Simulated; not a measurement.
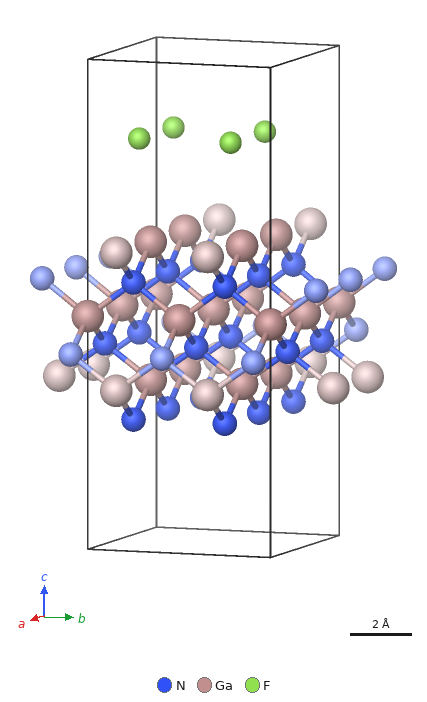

Fig. 1: The input geometry (ball-and-stick view of the 2 × 2 repeat of the cell, with the vacuum cut short, seen slightly off an axis; neighbours outside the cell are drawn fainter). An atom can appear more than once, as a periodic image.

**Run report: Ga$_{3}$N$_{3}$F, single-point calculation (part 1 of 4)**

The run: single-point calculation of Ga$_{3}$N$_{3}$F (slab, 7 atoms in the cell). Method and program: DFT PBE, scalar-relativistic, plane waves, PAW, PAW set soft_1, spin-polarised.

The structure derives from a Materials Project entry. Figures and captions count atoms from 1; the log counts them from 0 in places.

Input:
```yaml
crystal:
  lattice:
    - [3.2165072845, 0.0, 0.0]
    - [0.0, 3.2165072845, 0.0]
    - [0.0, 0.0, 22.7198073008]
  atoms:
    - { symbol: "N", position: [0.0, 0.5, 0.1760578313] }
    - { symbol: Ga, position: [0.5, 0.5, 0.2261113833] }
    - { symbol: "N", position: [0.5, 0.0, 0.2761649353] }
    - { symbol: Ga, position: [0.0, 0.0, 0.3241813356] }
    - { symbol: "N", position: [0.0, 0.5, 0.3763905189] }
    - { symbol: Ga, position: [0.5, 0.5, 0.4278120484] }
    - { symbol: F, position: [0.8333333333, 0.5, 0.5840633737], spin: 1.0 }
basis:
  ecutwfc: 420
kpoints:
  mp_grid: { grid: [8, 8, 1] }
hamiltonian:
  xc: pbe
  pseudopotentials: { kind: paw, paw: { folder: soft_1 } }
scf:
  occupations: { method: gaussian, width: 0.05 }
output:
  forces: true
  eigenvalues: true
  populations: true
  write_density: true
  write_potential: true
  elf: true
  volumetric_format: npy
magnetization:
  spin_polarized: true
efield:
  axis: 3
  dipole_correction: true
  ramp_width: 0.04
```

Launch command:
```bash
dft run input.yaml --threads 2 --pin off --max-ram 6144MiB --backend cpu --events-out ev --progress --plain --runs-dir out
```

Log:
```
Engine: dft, x86_64-unknown-linux-gnu
Pseudopotentials: kind: paw
Pseudopotential: N, paw, valence charge 5, recommended cutoff 420 eV (normal), [file]
Pseudopotential: Ga, paw, valence charge 13, recommended cutoff 420 eV (normal), [file]
Pseudopotential: F, paw, valence charge 7, recommended cutoff 420 eV (normal), [file]
Functional definition: PBE
  parameter kappa = 0.804
  parameter beta = 0.06672455060314922
  exchange = pbe_x(kappa = kappa, mu = beta*pi^2/3)
  correlation = pbe_c(beta = beta)
Crystal: 7 atoms, lattice volume = 235.057 Å³
Basis set: ecut = 420 eV, 4611 PW (Γ), exchange–correlation on 48×48×320 points (8 copies of the dense FFT grid, shifted against one another)
Bands: 38, of which v1, the nominal top of the filled ones, is band 31 counted from 1 (30 counted from 0)
Symmetry: 2 space group operations
k-points: 25 of 64 (time reversal used)
Non-local potential: N, projectors of the file, l = 0: 2, l = 1: 2, l = 2: 1
Non-local potential: Ga, projectors of the file, l = 0: 2, l = 1: 2, l = 2: 3, l = 3: 1
Non-local potential: F, projectors of the file, l = 0: 2, l = 1: 2, l = 2: 1
PAW form: soft (Blöchl's): semilocal exchange-correlation on the pseudo side does not see the compensation charge
PAW one-centre angular grid: N, 110 points (default); XC on 64 Gauss nodes
PAW one-centre angular grid: Ga, 590 points (default); XC on 64 Gauss nodes
PAW one-centre angular grid: F, 110 points (default); XC on 64 Gauss nodes
Starting moments: Σ|m| = 1 μB on 1 of 7 sites
Initial wavefunctions: pseudopotential atomic-orbital guess
Functional: x = pbe(κ = 0.804, μ = 0.2195149727645171), c = pbe(β = 0.06672455060314922)
```

Run time: the PBE single point behind this (7 atoms in its input) took 74 s of wall time on 2 threads of AMD EPYC 9R45 (Zen 5), with a peak memory of 1.2 GiB. The host was shared, and the program was a development build.
